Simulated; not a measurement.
# Simulated emission lines of YAl₃

YAl₃ in the cubic space group Pm3̄m, with a = 4.240 Å. Calculated with the r²SCAN functional (a plane-wave cutoff of 500 eV and 10 × 10 × 10 k-points); the density of states was taken on 14 × 14 × 14 k-points. Each emission line was made from the density of states around the emitting atom, broadened by 0.2 eV (Gaussian, full width) and by the core hole's lifetime, without transition matrix elements; energies count from the Fermi level, not from the core level.

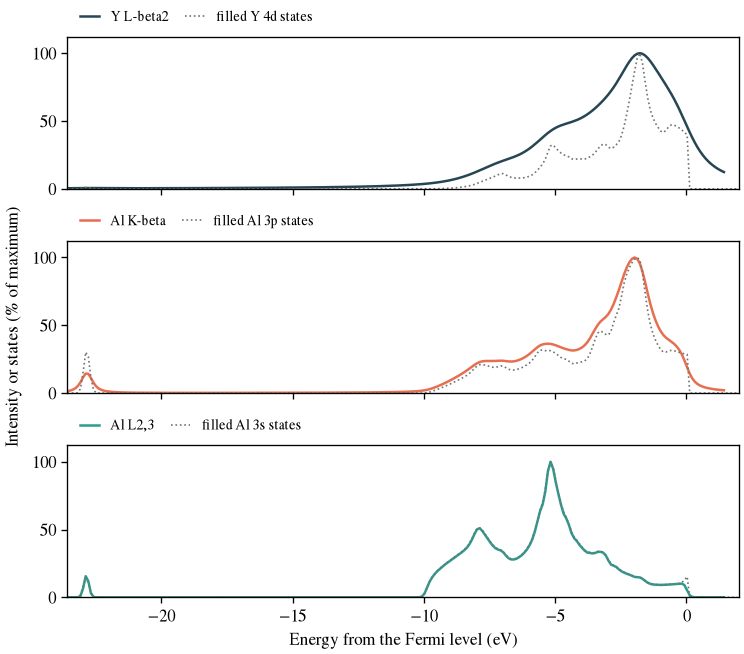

Maxima of at least 15 % of a line's height: Y L-beta2 at −1.8 eV; Al K-beta at −5.3 eV (36 %) and −1.9 eV (100 %); Al L2,3 at −22.9 eV (17 %), −7.9 eV (51 %), −5.2 eV (100 %) and −3.3 eV (34 %). Each line shows only some of the states around its own atom: Y L-beta2 the d states of Y; Al K-beta the p states of Al; Al L2,3 the s and d states of Al (this run's projection holds Al 3s alone).

The run says nothing on whether this crystal structure is the stable one.

Run time: 7.1 s on 4 threads of Arm Neoverse V2, shared host (SCF, bands and DOS, r2SCAN, YAl3, 4 atoms, k-mesh 10×10×10, cutoff 500 eV, dense mesh 14×14×14).
